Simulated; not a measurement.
# SiNH₂ (quartet): one geometry, many settings

What do other methods and options give for SiNH₂ (quartet) at this geometry, and how long do they take?

Method: the settings change from run to run; program: unnamed code, Gaussian basis.

19 further runs of the same task are left out: 8 that didn't finish, 11 set aside as unsound or not needed.

**1. The geometry**

The geometry is a PBE0/def2-TZVP stationary point (not a proven minimum) of the parent state, kept for this charge and spin.

4 atoms, charge 0, spin multiplicity 4.

Atoms are counted from 1 here; the program's logs count them from 0.

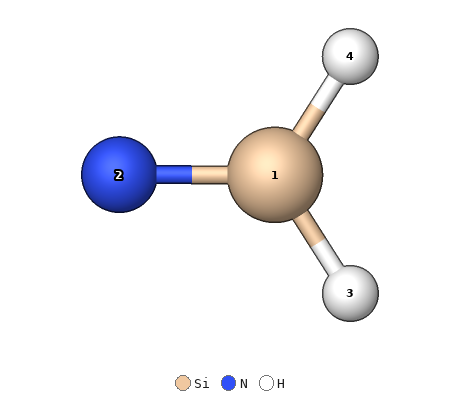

The structure; silicon light orange, nitrogen blue, hydrogen white; atoms are numbered from 1 in the order of the file.

Geometry (Å):

```xyz
4
charge 0, multiplicity 4
Si    0.00000    0.00000    0.48373
N     0.00000    0.00000   -1.15382
H     0.00000    1.25159    1.27751
H     0.00000   -1.25159    1.27751
```

**2. BCCD(T) on ROHF/cc-pVDZ**

Contents of in.yaml:

```yaml
crystal:
  periodic: [false, false, false]
  atoms:
    - {symbol: Si, position_ang: [0.000000, 0.000000, 0.483733]}
    - {symbol: N, position_ang: [0.000000, 0.000000, -1.153819]}
    - {symbol: H, position_ang: [0.000000, 1.251593, 1.277509]}
    - {symbol: H, position_ang: [0.000000, -1.251594, 1.277509]}
basis:
  gaussian: {orbitals: cc-pVDZ}
magnetization: {spin_polarized: false, initial_magnetization: 3}
correlation: {method: bccd_t, electrons: outside_noble_gas}
scf: {lower_state_search: off}
```

The run is started by

```console
$ dft run in.yaml --threads 1 --pin off --events-out ev --progress --plain --max-ram 2393MiB
```

Output:

```text
Functional definition: HF
  name "HF"
  cite "Fock, Z. Phys. 61, 126 (1930) doi:10.1007/BF01340294"
  parent pbe
  exchange = exact_x
  correlation = 0
these checks for a lower state are left out or cut short: stability, starts, cluster_reference, orbital_swaps, neighbouring_geometries, increment
405 factors; integrals over basis functions are off by at most 1.2e-3 eV
mean field evaluation 1: about -9369.4014 eV, gradient 1.3e1 eV
mean field evaluation 2: about -9369.4049 eV, gradient 1.3e1 eV
mean field evaluation 4: about -9370.9531 eV, gradient 2.4e0 eV
mean field evaluation 8: about -9370.9761 eV, gradient 7.0e-4 eV
mean field -9370.97606273 eV, -344.3770184296 hartree, gradient 2.7e-6 eV, S^2 3.750000; 0 other end points of the search recorded, 0 dependent functions left out
6 core orbitals not correlated: weight in the atoms' cores, before any rotation towards them, 1.000 or more for the frozen orbitals, at most 0.000 for the correlated occupied ones
reference -9370.97606273 eV, -344.3770184296 hartree; 7, 4 occupied and 29, 32 virtual orbitals, 405 factors
second order -4.94274415 eV of doubles, -0.14810465 eV of singles
cycle   1  -5.84550475 eV  change   -7.5e-1 eV  update   6.2e-2
cycle   2  -6.07657810 eV  change   -2.3e-1 eV  update   2.3e-2
cycle   3  -6.09600742 eV  change   -1.9e-2 eV  update   1.0e-2
cycle   4  -6.09404967 eV  change    2.0e-3 eV  update   5.2e-3
cycle   5  -6.09460451 eV  change   -5.5e-4 eV  update   2.4e-3
cycle   6  -6.09480461 eV  change   -2.0e-4 eV  update   7.7e-4
cycle   7  -6.09485944 eV  change   -5.5e-5 eV  update   3.3e-4
cycle   8  -6.09486759 eV  change   -8.1e-6 eV  update   1.2e-4
cycle   9  -6.09480143 eV  change    6.6e-5 eV  update   3.4e-5
cycle  10  -6.09479338 eV  change    8.1e-6 eV  update   1.3e-5
perturbative correction -0.13252173 eV, -0.0048700836 hartree
Total energy: -9377.20337783 eV, -344.6058680386 hartree
Checks for a lower state left out: stability, starts, cluster_reference, orbital_swaps, neighbouring_geometries, increment
```

It took 0.9 s on 1 thread of Arm Neoverse V1, shared host.

From the report: correlation -6.2273 eV; largest double amplitude 0.05.

**3. CCSD(T) on UHF/def2-SVP**

in.yaml: that of step 2 with these lines changed.

```diff
@@ -8,5 +8,6 @@
 basis:
-  gaussian: {orbitals: cc-pVDZ}
-magnetization: {spin_polarized: false, initial_magnetization: 3}
-correlation: {method: bccd_t, electrons: outside_noble_gas}
+  gaussian: {orbitals: def2-SVP, fitting: {mean_field: def2-universal-jkfit}}
+magnetization: {spin_polarized: true, initial_magnetization: 3}
+correlation: {method: ccsd_t, electrons: outside_noble_gas}
 scf: {lower_state_search: off}
+output: {forces: true}
```

The command is unchanged.

Output:

```text
Functional definition: HF
  name "HF"
  cite "Fock, Z. Phys. 61, 126 (1930) doi:10.1007/BF01340294"
  parent pbe
  exchange = exact_x
  correlation = 0
these checks for a lower state are left out or cut short: starts, cluster_reference, orbital_swaps, neighbouring_geometries, increment
241 factors; integrals over basis functions are off by at most 3.6e-1 eV
mean field evaluation 1: about -9366.0820 eV, gradient 1.1e1 eV
mean field evaluation 2: about -9367.1662 eV, gradient 3.7e0 eV
mean field evaluation 4: about -9367.3837 eV, gradient 6.5e-1 eV
mean field evaluation 8: about -9367.3962 eV, gradient 9.9e-7 eV
mean field -9367.39615091 eV, -344.2454590967 hartree, gradient 9.9e-7 eV, S^2 3.774833; 0 other end points of the search recorded, 0 dependent functions left out
6 core orbitals not correlated: weight in the atoms' cores, before any rotation towards them, 1.000 or more for the frozen orbitals, at most 0.000 for the correlated occupied ones
reference -9367.39615091 eV, -344.2454590967 hartree; 7, 4 occupied and 29, 32 virtual orbitals, 241 factors
second order -4.79239645 eV of doubles, -0.00000000 eV of singles
cycle   1  -5.50334815 eV  change   -7.1e-1 eV  update   6.2e-2
cycle   2  -5.76139553 eV  change   -2.6e-1 eV  update   2.5e-2
cycle   3  -5.78940682 eV  change   -2.8e-2 eV  update   1.1e-2
cycle   4  -5.79020972 eV  change   -8.0e-4 eV  update   5.3e-3
cycle   5  -5.79196234 eV  change   -1.8e-3 eV  update   2.3e-3
cycle   6  -5.79238417 eV  change   -4.2e-4 eV  update   8.1e-4
cycle   7  -5.79245272 eV  change   -6.9e-5 eV  update   3.8e-4
cycle   8  -5.79249784 eV  change   -4.5e-5 eV  update   1.3e-4
cycle   9  -5.79246044 eV  change    3.7e-5 eV  update   3.9e-5
cycle  10  -5.79245877 eV  change    1.7e-6 eV  update   1.7e-5
cycle  11  -5.79246037 eV  change   -1.6e-6 eV  update   7.1e-6
cycle  12  -5.79246130 eV  change   -9.3e-7 eV  update   2.5e-6
cycle  13  -5.79246007 eV  change    1.2e-6 eV  update   1.3e-6
cycle  14  -5.79245923 eV  change    8.3e-7 eV  update   5.4e-7
perturbative correction -0.12363104 eV, -0.0045433570 hartree
the calculation of the forces begins
Total energy: -9373.31224118 eV, -344.4628714042 hartree
Atom 0 at     0.000000     0.000000     0.483733 Å, force    -0.000000    -0.000000     7.701292 eV/Å
Atom 1 at     0.000000     0.000000    -1.153819 Å, force     0.000000     0.000000    -7.034978 eV/Å
Atom 2 at     0.000000     1.251593     1.277509 Å, force     0.000000    -0.006684    -0.333157 eV/Å
Atom 3 at     0.000000    -1.251594     1.277509 Å, force    -0.000000     0.006684    -0.333157 eV/Å
Dipole moment:    -0.000000     0.000000     0.194677 e Å
Checks for a lower state left out: starts, cluster_reference, orbital_swaps, neighbouring_geometries, increment
```

Wall time 1.8 s (1 thread of Arm Neoverse V1, shared host).

From the report: ⟨S²⟩ of the determinant 3.775 (pure quartet: 3.75); correlation -5.9161 eV; T1 0.017; largest double amplitude 0.04.

**4. BCCD(T) on ROHF/def2-mTZVP**

Contents of in.yaml:

```yaml
crystal:
  periodic: [false, false, false]
  atoms:
    - {symbol: Si, position_ang: [0.000000, 0.000000, 0.483733]}
    - {symbol: N, position_ang: [0.000000, 0.000000, -1.153819]}
    - {symbol: H, position_ang: [0.000000, 1.251593, 1.277509]}
    - {symbol: H, position_ang: [0.000000, -1.251594, 1.277509]}
basis:
  gaussian: {orbitals: def2-mTZVP}
magnetization: {spin_polarized: false, initial_magnetization: 3}
correlation: {method: bccd_t, electrons: outside_noble_gas}
```

Launched as before.

Output:

```text
Functional definition: HF
  name "HF"
  cite "Fock, Z. Phys. 61, 126 (1930) doi:10.1007/BF01340294"
  parent pbe
  exchange = exact_x
  correlation = 0
410 factors; integrals over basis functions are off by at most 1.3e-3 eV
mean field evaluation 1: about -9369.5122 eV, gradient 1.4e1 eV
mean field evaluation 2: about -9369.5134 eV, gradient 1.4e1 eV
mean field evaluation 4: about -9371.4926 eV, gradient 2.8e0 eV
mean field evaluation 8: about -9371.5275 eV, gradient 1.9e-3 eV
mean field evaluation 16: about -9371.5252 eV, gradient 2.5e-1 eV
mean field evaluation 32: about -9369.7436 eV, gradient 1.7e-2 eV
mean field evaluation 64: about -9368.5504 eV, gradient 6.1e-4 eV
mean field evaluation 96: about -9361.8071 eV, gradient 9.7e0 eV
mean field -9371.52752822 eV, -344.3972844126 hartree, gradient 2.9e-6 eV, S^2 3.750000; 5 other end points of the search recorded, 0 dependent functions left out
mean field evaluation 128: about -9371.7704 eV, gradient 3.7e-1 eV
determinant -9371.52752822 eV, -344.3972844126 hartree, with singles and doubles -9377.31127236 eV, -344.6098330893 hartree
determinant -9370.05181073 eV, -344.3430527952 hartree, with singles and doubles -9375.96595857 eV, -344.5603937193 hartree
determinant -9369.74358465 eV, -344.3317256957 hartree, with singles and doubles -9375.51789095 eV, -344.5439275382 hartree
determinant -9368.55040844 eV, -344.2878772787 hartree, with singles and doubles -9374.57024259 eV, -344.5091021033 hartree
6 core orbitals not correlated: weight in the atoms' cores, before any rotation towards them, 1.000 or more for the frozen orbitals, at most 0.000 for the correlated occupied ones
reference -9371.52752822 eV, -344.3972844126 hartree; 7, 4 occupied and 34, 37 virtual orbitals, 410 factors
second order -4.70491791 eV of doubles, -0.14906001 eV of singles
cycle   1  -5.78097166 eV  change    2.8e-3 eV  update   4.4e-3
cycle   2  -5.77940745 eV  change    1.6e-3 eV  update   1.1e-3
cycle   3  -5.77831897 eV  change    1.1e-3 eV  update   5.4e-4
cycle   4  -5.77819952 eV  change    1.2e-4 eV  update   2.1e-4
cycle   5  -5.77816883 eV  change    3.1e-5 eV  update   9.7e-5
cycle   6  -5.77817338 eV  change   -4.6e-6 eV  update   4.2e-5
cycle   7  -5.77817815 eV  change   -4.8e-6 eV  update   1.8e-5
cycle   8  -5.77818422 eV  change   -6.1e-6 eV  update   7.8e-6
perturbative correction -0.14594085 eV, -0.0053632275 hartree
Total energy: -9377.45165330 eV, -344.6149919936 hartree
```

Wall time 2.9 s (1 thread of Arm Neoverse V1, shared host).

From the report: correlation -5.9241 eV; largest double amplitude 0.04.

**5. BCCD/cc-pVDZ**

in.yaml: that of step 4 with these lines changed.

```diff
@@ -8,4 +8,7 @@
 basis:
-  gaussian: {orbitals: def2-mTZVP}
-magnetization: {spin_polarized: false, initial_magnetization: 3}
-correlation: {method: bccd_t, electrons: outside_noble_gas}
+  gaussian: {orbitals: cc-pVDZ}
+magnetization: {spin_polarized: true, initial_magnetization: 3}
+hamiltonian: {xc: {name: B3LYP}}
+correlation: {method: bccd, electrons: outside_noble_gas}
+accuracy: high
+scf: {omitted_lower_state_checks: [cluster_reference]}
```

Same command.

Output:

```text
Functional definition: B3LYP
  name "B3LYP"
  cite "Stephens, Devlin, Chabalowski & Frisch, J. Phys. Chem. 98, 11623 (1994) doi:10.1021/j100096a001"
  cite "Becke, Phys. Rev. A 38, 3098 (1988) doi:10.1103/PhysRevA.38.3098"
  cite "Lee, Yang & Parr, Phys. Rev. B 37, 785 (1988) doi:10.1103/PhysRevB.37.785"
  cite "Vosko, Wilk & Nusair, Can. J. Phys. 58, 1200 (1980) doi:10.1139/p80-159"
  parameter a0 = 0.2
  parameter ax = 0.72
  parameter ac = 0.81
  exchange = (1 - a0 - ax)*slater_x + ax*b88_x + a0*exact_x
  correlation = (1 - ac)*vwn_rpa_c + ac*lyp_c
these checks for a lower state are left out or cut short: cluster_reference
898 factors; integrals over basis functions are off by at most 3.7e-9 eV
mean field evaluation 1: about -9393.1963 eV, gradient 1.5e1 eV
mean field evaluation 2: about -9393.2707 eV, gradient 1.5e1 eV
mean field evaluation 4: about -9394.3386 eV, gradient 1.5e0 eV
mean field evaluation 8: about -9394.3624 eV, gradient 2.4e-2 eV
mean field evaluation 16: about -9394.3624 eV, gradient 8.2e-6 eV
mean field -9394.36241347 eV, -345.2364509675 hartree, gradient 5.0e-8 eV, S^2 3.757019; 2 other end points of the search recorded, 0 dependent functions left out
6 core orbitals not correlated: weight in the atoms' cores, before any rotation towards them, 1.000 or more for the frozen orbitals, at most 0.000 for the correlated occupied ones
reference -9370.82222133 eV, -344.3713648624 hartree; 7, 4 occupied and 29, 32 virtual orbitals, 898 factors
second order -5.14392360 eV of doubles, -0.21907793 eV of singles
cycle   1  -5.94152130 eV  change   -5.8e-1 eV  update   5.9e-2
cycle   2  -6.12917892 eV  change   -1.9e-1 eV  update   2.1e-2
cycle   3  -6.18420709 eV  change   -5.5e-2 eV  update   8.9e-3
cycle   4  -6.18760250 eV  change   -3.4e-3 eV  update   3.9e-3
cycle   5  -6.18761574 eV  change   -1.3e-5 eV  update   1.5e-3
cycle   6  -6.18793669 eV  change   -3.2e-4 eV  update   7.2e-4
cycle   7  -6.18807347 eV  change   -1.4e-4 eV  update   3.4e-4
cycle   8  -6.18809608 eV  change   -2.3e-5 eV  update   1.4e-4
cycle   9  -6.18807481 eV  change    2.1e-5 eV  update   4.2e-5
cycle  10  -6.18807029 eV  change    4.5e-6 eV  update   1.4e-5
cycle  11  -6.18807150 eV  change   -1.2e-6 eV  update   6.2e-6
cycle  12  -6.18807121 eV  change    2.9e-7 eV  update   2.3e-6
cycle  13  -6.18807098 eV  change    2.3e-7 eV  update   9.8e-7
cycle  14  -6.18807055 eV  change    4.3e-7 eV  update   4.2e-7
cycle  15  -6.18807043 eV  change    1.2e-7 eV  update   1.7e-7
cycle  16  -6.18807042 eV  change    1.4e-8 eV  update   7.2e-8
cycle  17  -6.18807041 eV  change    6.7e-9 eV  update   3.7e-8
cycle  18  -6.18807041 eV  change   -2.4e-9 eV  update   2.2e-8
cycle  19  -6.18807029 eV  change    1.2e-7 eV  update   7.2e-8
cycle  20  -6.18807026 eV  change    2.7e-8 eV  update   3.1e-8
cycle  21  -6.18807025 eV  change    1.7e-8 eV  update   1.4e-8
cycle  22  -6.18807025 eV  change    2.5e-9 eV  update   7.1e-9
cycle  23  -6.18807024 eV  change    2.4e-9 eV  update   2.9e-9
cycle  24  -6.18807024 eV  change   1.2e-10 eV  update   1.0e-9
Total energy: -9377.01029157 eV, -344.5987722494 hartree
Checks for a lower state left out: cluster_reference
```

Wall time 6 s (1 thread of Arm Neoverse V1, shared host).

From the report: ⟨S²⟩ of the determinant 3.757 (pure quartet: 3.75); correlation -6.1881 eV; largest double amplitude 0.05.

**6. CASSCF(3,10)/cc-pVDZ**

Contents of in.yaml:

```yaml
crystal:
  periodic: [false, false, false]
  atoms:
    - {symbol: Si, position_ang: [0.000000, 0.000000, 0.483733]}
    - {symbol: N, position_ang: [0.000000, 0.000000, -1.153819]}
    - {symbol: H, position_ang: [0.000000, 1.251593, 1.277509]}
    - {symbol: H, position_ang: [0.000000, -1.251594, 1.277509]}
basis:
  gaussian: {orbitals: cc-pVDZ}
magnetization: {spin_polarized: false, initial_magnetization: 3}
correlation: {active_space: {window: {electrons: 3, orbitals: 10}}}
```

Launched as before.

Output:

```text
Functional definition: HF
  name "HF"
  cite "Fock, Z. Phys. 61, 126 (1930) doi:10.1007/BF01340294"
  parent pbe
  exchange = exact_x
  correlation = 0
405 factors; integrals over basis functions are off by at most 1.2e-3 eV
mean field evaluation 1: about -9369.4014 eV, gradient 1.3e1 eV
mean field evaluation 2: about -9369.4049 eV, gradient 1.3e1 eV
mean field evaluation 4: about -9370.9531 eV, gradient 2.4e0 eV
mean field evaluation 8: about -9370.9761 eV, gradient 7.0e-4 eV
mean field evaluation 16: about -9369.5199 eV, gradient 6.9e-1 eV
mean field evaluation 32: about -9370.9660 eV, gradient 6.8e-1 eV
mean field -9370.97606273 eV, -344.3770184296 hartree, gradient 2.7e-6 eV, S^2 3.750000; 5 other end points of the search recorded, 0 dependent functions left out
reference -9370.97606273 eV, -344.3770184296 hartree; 13, 10 occupied and 29, 32 virtual orbitals, 405 factors
state -9371.21343929 eV, -344.3857418573 hartree
Total energy: -9371.21343929 eV, -344.3857418573 hartree
```

Wall time 9.5 s (1 thread of Arm Neoverse V1, shared host).

From the report: 120 determinants; active occupations 1.00, 1.00, 1.00, 0.00, 0.00, 0.00, 0.00, 0.00, 0.00, 0.00.

**7. CCSD(T) on ROHF/cc-pVDZ**

in.yaml: that of step 6 with these lines changed.

```diff
@@ -10,2 +10,3 @@
 magnetization: {spin_polarized: false, initial_magnetization: 3}
-correlation: {active_space: {window: {electrons: 3, orbitals: 10}}}
+correlation: {method: ccsd_t, electrons: outside_noble_gas, diis_vectors: 1}
+output: {forces: true}
```

Launched as before.

Output:

```text
Functional definition: HF
  name "HF"
  cite "Fock, Z. Phys. 61, 126 (1930) doi:10.1007/BF01340294"
  parent pbe
  exchange = exact_x
  correlation = 0
405 factors; integrals over basis functions are off by at most 1.2e-3 eV
mean field evaluation 1: about -9369.4014 eV, gradient 1.3e1 eV
mean field evaluation 2: about -9369.4049 eV, gradient 1.3e1 eV
mean field evaluation 4: about -9370.9531 eV, gradient 2.4e0 eV
mean field evaluation 8: about -9370.9761 eV, gradient 7.0e-4 eV
mean field evaluation 16: about -9370.9722 eV, gradient 1.5e-1 eV
mean field evaluation 32: about -9370.6151 eV, gradient 8.9e0 eV
mean field evaluation 64: about -9362.7642 eV, gradient 1.8e-3 eV
mean field evaluation 96: about -9367.7889 eV, gradient 1.3e-1 eV
mean field evaluation 128: about -9363.1443 eV, gradient 3.1e0 eV
mean field evaluation 160: about -9364.0178 eV, gradient 3.7e-1 eV
mean field evaluation 192: about -9363.5615 eV, gradient 6.1e-2 eV
mean field evaluation 224: about -9366.5269 eV, gradient 9.5e-2 eV
mean field -9370.97606273 eV, -344.3770184296 hartree, gradient 2.7e-6 eV, S^2 3.750000; 7 other end points of the search recorded, 0 dependent functions left out
mean field evaluation 256: about -9371.2044 eV, gradient 1.0e0 eV
determinant -9370.97606273 eV, -344.3770184296 hartree, with singles and doubles -9377.07428223 eV, -344.6011238628 hartree
determinant -9369.52366071 eV, -344.3236436400 hartree, with singles and doubles -9375.76705060 eV, -344.5530839865 hartree
determinant -9369.19003273 eV, -344.3113830377 hartree, with singles and doubles -9375.27634798 eV, -344.5350509977 hartree
determinant -9367.78922622 eV, -344.2599043479 hartree, with singles and doubles -9374.17009071 eV, -344.4943967929 hartree
6 core orbitals not correlated: weight in the atoms' cores, before any rotation towards them, 1.000 or more for the frozen orbitals, at most 0.000 for the correlated occupied ones
reference -9370.97606273 eV, -344.3770184296 hartree; 7, 4 occupied and 29, 32 virtual orbitals, 405 factors
second order -4.94274415 eV of doubles, -0.14810465 eV of singles
cycle   1  -6.09843652 eV  change   -2.2e-4 eV  update   7.5e-4
cycle   2  -6.09873764 eV  change   -3.0e-4 eV  update   5.1e-4
cycle   3  -6.09870137 eV  change    3.6e-5 eV  update   2.2e-4
cycle   4  -6.09873440 eV  change   -3.3e-5 eV  update   1.0e-4
cycle   5  -6.09879252 eV  change   -5.8e-5 eV  update   5.3e-5
cycle   6  -6.09882698 eV  change   -3.4e-5 eV  update   3.2e-5
cycle   7  -6.09885170 eV  change   -2.5e-5 eV  update   1.9e-5
cycle   8  -6.09886210 eV  change   -1.0e-5 eV  update   1.2e-5
cycle   9  -6.09886968 eV  change   -7.6e-6 eV  update   7.2e-6
cycle  10  -6.09887223 eV  change   -2.6e-6 eV  update   4.5e-6
cycle  11  -6.09887434 eV  change   -2.1e-6 eV  update   2.6e-6
cycle  12  -6.09887510 eV  change   -7.6e-7 eV  update   1.7e-6
cycle  13  -6.09887591 eV  change   -8.1e-7 eV  update   1.0e-6
cycle  14  -6.09887621 eV  change   -3.0e-7 eV  update   6.4e-7
cycle  15  -6.09887649 eV  change   -2.9e-7 eV  update   3.8e-7
perturbative correction -0.12803770 eV, -0.0047052987 hartree
the calculation of the forces begins
Total energy: -9377.20297692 eV, -344.6058533055 hartree
Atom 0 at     0.000000     0.000000     0.483733 Å, force    -0.000000     0.000000     7.993911 eV/Å
Atom 1 at     0.000000     0.000000    -1.153819 Å, force     0.000000    -0.000000    -7.516307 eV/Å
Atom 2 at     0.000000     1.251593     1.277509 Å, force    -0.000000     0.122723    -0.238802 eV/Å
Atom 3 at     0.000000    -1.251594     1.277509 Å, force     0.000000    -0.122723    -0.238802 eV/Å
Dipole moment:    -0.000000    -0.000000     0.164339 e Å
```

It took 4.2 s on 1 thread of Arm Neoverse V1, shared host.

From the report: correlation -6.2269 eV; T1 0.021; largest double amplitude 0.05.

(Part 1 of 2 ends here.)
